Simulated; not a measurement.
The system is TiCrCuS4, space group Cm.

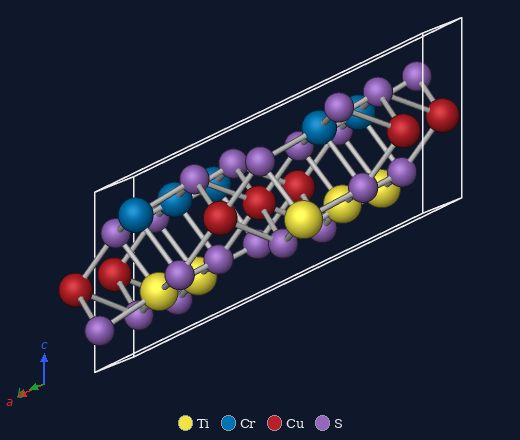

The structure (titanium yellow, chromium blue, copper red, sulfur purple). 1×2×1 conventional cells are drawn. Some periodic images of atoms are drawn too.

The structure is monoclinic, space group Cm (No. 8). The conventional cell has a = 12.898 Å, b = 3.461 Å, c = 5.936 Å, α = 90.00°, β = 117.25°, γ = 90.00°. Nearest to Ti lie 6 S at 2.37 to 2.49 Å. Nearest to Cr lie 6 S at 2.40 to 2.43 Å. Nearest to Cu lie 6 S at 2.40 to 2.52 Å. Nearest to S lie 1 Ti at 2.37 Å and 2 Cr at 2.40 Å and 1 Cu at 2.40 Å. S has 2 Ti at 2.39 Å and 1 Cu at 2.41 Å and 1 Cr at 2.43 Å nearest. Nearest to S lie 1 Cr at 2.40 Å and 2 Ti at 2.49 Å and 2 Cu at 2.51 Å. Farther neighbours and most contacts between anions are not listed.

```
Ti Cr Cu S
1.0
     6.44909   -1.73044    0.00000
     6.44909    1.73044    0.00000
    -2.71818    0.00000    5.27659
Ti Cr Cu S
1 1 1 4
Cartesian
  7.7526 0.0000 3.8709
  2.4494 0.0000 1.3522
  5.1036 0.0000 2.6449
  7.2442 0.0000 1.5518
  2.9509 0.0000 3.7318
  -0.4505 0.0000 4.2308
  10.5798 0.0000 1.0858
```

Method: PBEsol with U = 3 eV on Ti d, U = 3.5 eV on Cr d and U = 6 eV on Cu d; plane-wave spin-polarised DFT, collinear, default PAW files, self-consistent single point. Settings: cutoff 420 eV, 8×8×6 k-mesh, Fermi-Dirac occupations, smearing width 0.05 eV, search for lower states off, initial order ferri ++-, supercell matrix ([1, 0, 0], [0, 1, 0], [0, 0, 1]), start orbitals matrices of the lowest run, PAW set soft 2, starting moments 1 3 -1 0 0 0 0 μB. The run is spin-polarised. Functional: PBEsol with U = 3 eV on Ti d, U = 3.5 eV on Cr d and U = 6 eV on Cu d. The cell is a computed entry of a database, at its computed volume; whether it is the phase that this substance takes at low temperature was not checked, so the results belong to this structure alone. The program's own search for lower states was off in the run that this rests on.

Q: What does the calculation give for the site moment?

The site moments add up to 2.65 μB, near the cell's 3.00 μB; the rest lies between the atoms. Of the site moment by atom, the largest in size is 2.89 μB, on Cr2.

Site moment by atom:

```tsv
atom	site moment (μB)
Ti1	0.06
Cr2	2.89
Cu3	-0.02
S4	-0.08
S5	-0.04
S6	-0.05
S7	-0.10
```

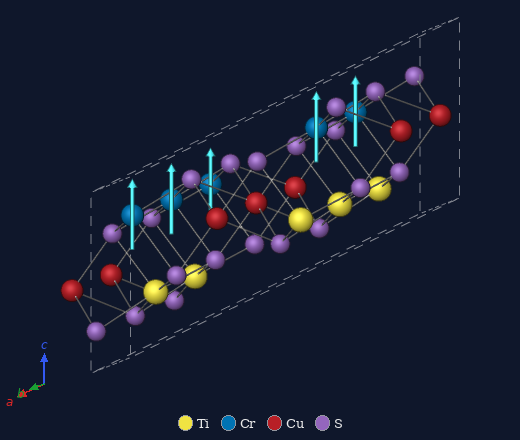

Site moment as arrows, the longest 2.89 μB. Up and down stand for the sign. Arrows give size and sign along the axis of quantisation, drawn up and down the page. 1×2×1 conventional cells are drawn.

The run (SCF, PBEsol+U, spin-polarised, TiCrCuS4, 7 atoms, k-mesh 8×8×6, cutoff 420 eV) took 55 s on 4 threads of Arm Neoverse V1, shared host.

[Logs and program files are shortened in this print: banners, set-up blocks, solver, clock and traceback lines can be left out without a mark of their own.]

[Logs are printed without paths, hosts, clocks, repeated set-up lines and the standing remarks that a program may print on its own settings, such as how far it seeks lower states.]

[Hosts, paths, dates, database ids (printed as entryN), source tags and the programs' standing remarks are cut or masked in the printed files.]

[Where a cell is said to come from a database of computed structures, the database is the Materials Project.]
